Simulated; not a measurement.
# I: energies, forces and stress near the listed structure

How do energy, forces, pressure and gap of I change under random distortions, further strains and shifts, distortions that keep the symmetry, other functionals? Each case is one self-consistent run.

Computed with an electronic-structure code (DFT PBEsol, scalar-relativistic, plane waves, PAW, unless a step's input says otherwise).

## Step 1: The structure to begin with

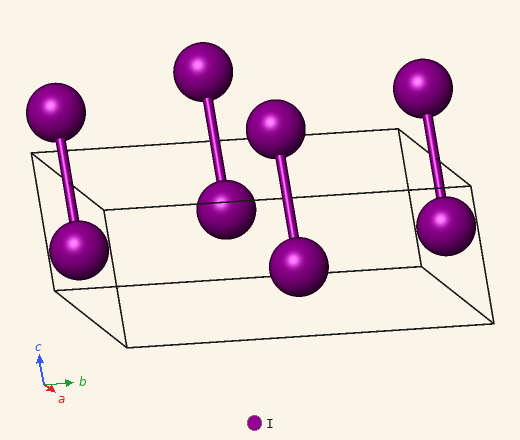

Start, viewed slightly off an axis; iodine purple. 1×1×2 cells are drawn. The cell drawn here is the conventional one.

As a file:

```
CELL_PARAMETERS angstrom
2.53835 -3.70662 0.00000
2.53835 3.70662 0.00000
-1.62087 0.00000 2.38110
ATOMIC_POSITIONS crystal
I 0.50000 0.50000 0.50000
```

The structure comes from the Materials Project (structure only).

## Step 2: A change within a subgroup

What differs from the listed cell: strain xx, yy, zz, yz, xz, xy = +6.4, -1.4, +2.9, -0.6, +0.0, -3.0 %.

Contents of input.yaml:

```yaml
crystal:
  lattice:
    - [2.811972107, -3.7326013329, 0.0217030856]
    - [2.5894263458, 3.5801990043, -0.0221092211]
    - [-1.7247364794, 0.0345863746, 2.450112626]
  atoms:
    - { symbol: I, position: [0.5, 0.5, 0.5] }
basis:
  ecutwfc: 420
kpoints:
  mp_grid: { grid: [10, 10, 14] }
hamiltonian:
  xc: pbesol
scf:
  occupations: { method: gaussian, width: 0.1 }
output:
  forces: true
  stress: true
  eigenvalues: true
```

Standard output, cut to the lines that bear on the results:

```text
Warning: RAYON_NUM_THREADS=1 ignored (pool sized by the plan → 1); use --threads N
[...]
Pseudopotentials: kind: paw
Pseudopotential: I, paw, valence charge 17, recommended cutoff 420 eV (normal), I.paw
Functional definition: PBEsol
[...]
Crystal: 1 atoms, lattice volume = 48.343 Å³
Basis set: ecut = 420 eV, 949 PW (Γ), exchange–correlation on 64×60×48 points (8 copies of the dense FFT grid, shifted against one another)
Bands: 13, of which v1, the nominal top of the filled ones, is band 9 counted from 1 (8 counted from 0)
Symmetry: 2 space group operations
Space group: P-1 (ITA 2), of the structure as read, at distance tolerance 3.6e-5 Å
k-points: 704 of 1400
[...]
SCF iter   1: F=—  HF=-7432.141286 eV  |F-HF|=—  |Δ(HF+E_count)|=         —  Δρ=3.89e-3  dr2=7.56e-3  ethr=1.77e-3  ⟨swp⟩=6.3  Hψ=62233  notcnv=0
[...]
SCF iter   6: F=-7432.138447 eV  HF=-7432.138447 eV  |F-HF|=8.01e-9  |Δ(HF+E_count)|=   2.19e-8  Δρ=8.79e-6  dr2=3.32e-8  ethr=5.88e-10  ⟨swp⟩=8.1  Hψ=45959  notcnv=0
[...]
SCF converged after 6 iterations
Free energy (F): -7432.138447 eV
[...]
E sigma→0 (E₀):  -7432.133919 eV
Entropy (-TS):   -0.009056 eV (-9.056 meV/atom)
Fermi energy:    3.138812 eV
[...]
--- Forces (eV/Å), atoms counted from 1 ---
  atom   1  I      0.00000000     0.00000000     0.00000000
[...]
--- Stress (GPa, compression-positive) ---
       -2.013642       0.009326       0.912694
        0.009324      -0.349089       0.126567
        0.912694       0.126568      -2.675797
  P = ⅓ Tr σ = -1.6795 GPa (-16.795 kbar)
--- Band table (eV; the first three rows and the last of 704) ---
  k-point 0: bands = ["-41.3125", "-41.2137", "-41.1790", "-40.9912", "-40.9898", "-9.6763", "1.9970", "2.2258", "6.6989", "7.7919", "11.1531", "12.0023", "13.7925"]
[...]
```

It took 19 s on 1 thread of an x86-64 CPU, shared host; peak memory 0.67 GiB.

## Step 3: A distortion of lower symmetry

What differs from the listed cell: strain xx, yy, zz, yz, xz, xy = -0.1, -2.1, +7.8, +6.0, -2.6, +1.1 %.

Contents of input.yaml:

```yaml
crystal:
  lattice:
    - [2.4941888883, -3.6001649462, -0.2872776348]
    - [2.5778844793, 3.657480812, 0.1575173576]
    - [-1.6802607006, 0.1245661909, 2.6093006688]
  atoms:
    - { symbol: I, position: [0.5, 0.5, 0.5] }
basis:
  ecutwfc: 420
kpoints:
  mp_grid: { grid: [12, 12, 18] }
hamiltonian:
  xc: pbesol
scf:
  occupations: { method: gaussian, width: 0.1 }
output:
  forces: true
  stress: true
  eigenvalues: true
```

Standard output, cut to the lines that bear on the results:

```text
Warning: RAYON_NUM_THREADS=1 ignored (pool sized by the plan → 1); use --threads N
[...]
[... 3 set-up lines as earlier in the session ...]
[...]
Crystal: 1 atoms, lattice volume = 47.066 Å³
Basis set: ecut = 420 eV, 915 PW (Γ), exchange–correlation on 60×60×48 points (8 copies of the dense FFT grid, shifted against one another)
Bands: 13, of which v1, the nominal top of the filled ones, is band 9 counted from 1 (8 counted from 0)
[... 2 set-up lines as earlier in the session ...]
k-points: 1300 of 2592
[...]
SCF iter   1: F=—  HF=-7432.098673 eV  |F-HF|=—  |Δ(HF+E_count)|=         —  Δρ=3.83e-3  dr2=8.00e-3  ethr=1.77e-3  ⟨swp⟩=6.2  Hψ=113848  notcnv=0
[...]
SCF iter   6: F=-7432.096110 eV  HF=-7432.096110 eV  |F-HF|=1.23e-9  |Δ(HF+E_count)|=   1.61e-7  Δρ=6.31e-6  dr2=1.11e-8  ethr=5.88e-10  ⟨swp⟩=7.6  Hψ=83844  notcnv=0
[...]
SCF converged after 6 iterations
Free energy (F): -7432.096110 eV
[...]
E sigma→0 (E₀):  -7432.092888 eV
Entropy (-TS):   -0.006443 eV (-6.443 meV/atom)
Fermi energy:    3.432965 eV
[...]
--- Forces (eV/Å), atoms counted from 1 ---
  atom   1  I      0.00000000     0.00000000     0.00000000
[...]
--- Stress (GPa, compression-positive) ---
       -3.172545      -0.070154       3.111084
       -0.070154      -0.121577      -0.332292
        3.111084      -0.332293      -6.304416
  P = ⅓ Tr σ = -3.1995 GPa (-31.995 kbar)
--- Band table (eV; the first three rows and the last of 1300) ---
  k-point 0: bands = ["-41.1214", "-41.0309", "-40.9793", "-40.7515", "-40.7490", "-9.2815", "2.5757", "2.8449", "6.1501", "8.3322", "11.6316", "12.7465", "13.3108"]
[...]
```

Wall time 32 s (1 thread of an x86-64 CPU, shared host); peak memory 0.94 GiB.

## Step 4: Random moves and strain, cell strained

Against the listed cell: strain xx, yy, zz, yz, xz, xy = -2.0, -1.9, -2.7, -0.4, +0.3, +0.5 %.

Contents of input.yaml:

```yaml
crystal:
  lattice:
    - [2.4704183988, -3.6255621167, 0.0229874437]
    - [2.5057054682, 3.6497271761, -0.0085188682]
    - [-1.5819791778, -0.0178350299, 2.3128791814]
  atoms:
    - { symbol: I, position: [0.5, 0.5, 0.5] }
basis:
  ecutwfc: 420
kpoints:
  mp_grid: { grid: [10, 10, 16] }
hamiltonian:
  xc: pbesol
scf:
  occupations: { method: gaussian, width: 0.1 }
output:
  forces: true
  stress: true
  eigenvalues: true
```

Standard output, cut to the lines that bear on the results:

```text
Warning: RAYON_NUM_THREADS=1 ignored (pool sized by the plan → 1); use --threads N
[...]
[... 3 set-up lines as earlier in the session ...]
[...]
Crystal: 1 atoms, lattice volume = 41.948 Å³
Basis set: ecut = 420 eV, 819 PW (Γ), exchange–correlation on 60×60×40 points (8 copies of the dense FFT grid, shifted against one another)
Bands: 13, of which v1, the nominal top of the filled ones, is band 9 counted from 1 (8 counted from 0)
[... 1 set-up line as earlier in the session ...]
Space group: P-1 (ITA 2), of the structure as read, at distance tolerance 3.5e-5 Å
k-points: 804 of 1600
[...]
SCF iter   1: F=—  HF=-7432.145227 eV  |F-HF|=—  |Δ(HF+E_count)|=         —  Δρ=3.33e-3  dr2=7.27e-3  ethr=1.77e-3  ⟨swp⟩=6.0  Hψ=71784  notcnv=0
[...]
SCF iter   7: F=-7432.143388 eV  HF=-7432.143388 eV  |F-HF|=4.69e-9  |Δ(HF+E_count)|=   1.32e-7  Δρ=4.37e-6  dr2=7.09e-9  ethr=5.88e-10  ⟨swp⟩=7.7  Hψ=52808  notcnv=0
[...]
SCF converged after 7 iterations
Free energy (F): -7432.143388 eV
[...]
E sigma→0 (E₀):  -7432.142232 eV
Entropy (-TS):   -0.002314 eV (-2.314 meV/atom)
Fermi energy:    5.073199 eV
[...]
--- Forces (eV/Å), atoms counted from 1 ---
  atom   1  I      0.00000000     0.00000000     0.00000000
[...]
--- Stress (GPa, compression-positive) ---
        1.490728      -0.010881      -3.334470
       -0.010881      -0.148861      -0.002609
       -3.334470      -0.002609       4.100216
  P = ⅓ Tr σ = 1.8140 GPa (18.140 kbar)
--- Band table (eV; the first three rows and the last of 804) ---
  k-point 0: bands = ["-40.0293", "-39.8504", "-39.7966", "-39.5379", "-39.5361", "-8.9384", "3.3615", "3.3761", "9.1003", "9.6166", "12.7679", "13.1091", "15.4795"]
[...]
```

Run time: 18 s. Hardware: 1 thread of an x86-64 CPU, shared host; peak memory 0.67 GiB.

## Step 5: A distortion that keeps the symmetry

The change: strain xx, yy, zz, yz, xz, xy = +1.7, -0.9, +2.5, +0.0, +0.2, +0.0 %.

Contents of input.yaml:

```yaml
crystal:
  lattice:
    - [2.5806862001, -3.6718938608, 0.0051020766]
    - [2.5806862001, 3.6718938608, 0.0051020766]
    - [-1.6431250227, 0.0, 2.4363672222]
  atoms:
    - { symbol: I, position: [0.5, 0.5, 0.5] }
basis:
  ecutwfc: 420
kpoints:
  mp_grid: { grid: [12, 12, 18] }
hamiltonian:
  xc: pbesol
scf:
  occupations: { method: gaussian, width: 0.1 }
output:
  forces: true
  stress: true
  eigenvalues: true
```

Standard output, cut to the lines that bear on the results:

```text
Warning: RAYON_NUM_THREADS=1 ignored (pool sized by the plan → 1); use --threads N
[...]
[... 3 set-up lines as earlier in the session ...]
[...]
Crystal: 1 atoms, lattice volume = 46.236 Å³
Basis set: ecut = 420 eV, 913 PW (Γ), exchange–correlation on 60×60×40 points (8 copies of the dense FFT grid, shifted against one another)
Bands: 13, of which v1, the nominal top of the filled ones, is band 9 counted from 1 (8 counted from 0)
Symmetry: 4 space group operations
Space group: C2/m (ITA 12), of the structure as read, at distance tolerance 3.6e-5 Å
k-points: 710 of 2592
[...]
SCF iter   1: F=—  HF=-7432.176350 eV  |F-HF|=—  |Δ(HF+E_count)|=         —  Δρ=3.37e-3  dr2=5.73e-3  ethr=1.77e-3  ⟨swp⟩=6.1  Hψ=62905  notcnv=0
[...]
SCF iter   6: F=-7432.174824 eV  HF=-7432.174823 eV  |F-HF|=9.80e-9  |Δ(HF+E_count)|=   1.37e-7  Δρ=3.75e-6  dr2=3.81e-9  ethr=5.88e-10  ⟨swp⟩=7.9  Hψ=46623  notcnv=0
[...]
SCF converged after 6 iterations
Free energy (F): -7432.174824 eV
[...]
E sigma→0 (E₀):  -7432.171574 eV
Entropy (-TS):   -0.006498 eV (-6.498 meV/atom)
Fermi energy:    3.700210 eV
[...]
--- Forces (eV/Å), atoms counted from 1 ---
  atom   1  I      0.00000000     0.00000000     0.00000000
[...]
--- Stress (GPa, compression-positive) ---
       -1.471212       0.000000       0.138151
        0.000000      -0.263582      -0.000000
        0.138151      -0.000000      -1.569786
  P = ⅓ Tr σ = -1.1015 GPa (-11.015 kbar)
--- Band table (eV; the first three rows and the last of 710) ---
  k-point 0: bands = ["-40.9409", "-40.8237", "-40.7729", "-40.5583", "-40.5559", "-9.4415", "2.4632", "2.5425", "7.4972", "8.1991", "11.9351", "12.0153", "14.4725"]
[...]
```

Wall time 17 s (1 thread of an x86-64 CPU, shared host); peak memory 0.66 GiB.

## Step 6: A change within the space group

Against the listed cell: strain xx, yy, zz, yz, xz, xy = +1.1, +1.0, -2.0, +0.0, +1.2, +0.0 %.

input.yaml, as its differences from that of step 5:

```diff
@@ -2,5 +2,5 @@
   lattice:
-    - [2.5806862001, -3.6718938608, 0.0051020766]
-    - [2.5806862001, 3.6718938608, 0.0051020766]
-    - [-1.6431250227, 0.0, 2.4363672222]
+    - [2.565583038, -3.7445437096, 0.029647888]
+    - [2.565583038, 3.7445437096, 0.029647888]
+    - [-1.6104556017, 0.0, 2.3156869497]
   atoms:
```

Standard output, cut to the lines that bear on the results:

```text
Warning: RAYON_NUM_THREADS=1 ignored (pool sized by the plan → 1); use --threads N
[...]
[... 3 set-up lines as earlier in the session ...]
[...]
Crystal: 1 atoms, lattice volume = 44.851 Å³
Basis set: ecut = 420 eV, 887 PW (Γ), exchange–correlation on 64×64×40 points (8 copies of the dense FFT grid, shifted against one another)
Bands: 13, of which v1, the nominal top of the filled ones, is band 9 counted from 1 (8 counted from 0)
[... 2 set-up lines as earlier in the session ...]
k-points: 710 of 2592
[...]
SCF iter   1: F=—  HF=-7432.153195 eV  |F-HF|=—  |Δ(HF+E_count)|=         —  Δρ=4.41e-3  dr2=8.45e-3  ethr=1.77e-3  ⟨swp⟩=6.0  Hψ=63198  notcnv=0
[...]
SCF iter   6: F=-7432.151524 eV  HF=-7432.151524 eV  |F-HF|=9.18e-9  |Δ(HF+E_count)|=   1.47e-7  Δρ=3.63e-6  dr2=3.95e-9  ethr=5.88e-10  ⟨swp⟩=8.0  Hψ=45694  notcnv=0
[...]
SCF converged after 6 iterations
Free energy (F): -7432.151524 eV
[...]
E sigma→0 (E₀):  -7432.148490 eV
Entropy (-TS):   -0.006068 eV (-6.068 meV/atom)
Fermi energy:    4.173702 eV
[...]
--- Forces (eV/Å), atoms counted from 1 ---
  atom   1  I      0.00000000     0.00000000    -0.00000000
[...]
--- Stress (GPa, compression-positive) ---
        1.216507       0.000000      -3.757699
        0.000000      -0.374765       0.000000
       -3.757699       0.000000       3.984316
  P = ⅓ Tr σ = 1.6087 GPa (16.087 kbar)
--- Band table (eV; the first three rows and the last of 710) ---
  k-point 0: bands = ["-40.6298", "-40.4764", "-40.4299", "-40.2256", "-40.2237", "-9.4615", "2.5430", "2.5457", "8.2997", "8.8215", "11.9379", "12.2181", "14.6251"]
[...]
```

Wall time 17 s (1 thread of an x86-64 CPU, shared host); peak memory 0.65 GiB.

(Continued in part 2 of 2.)
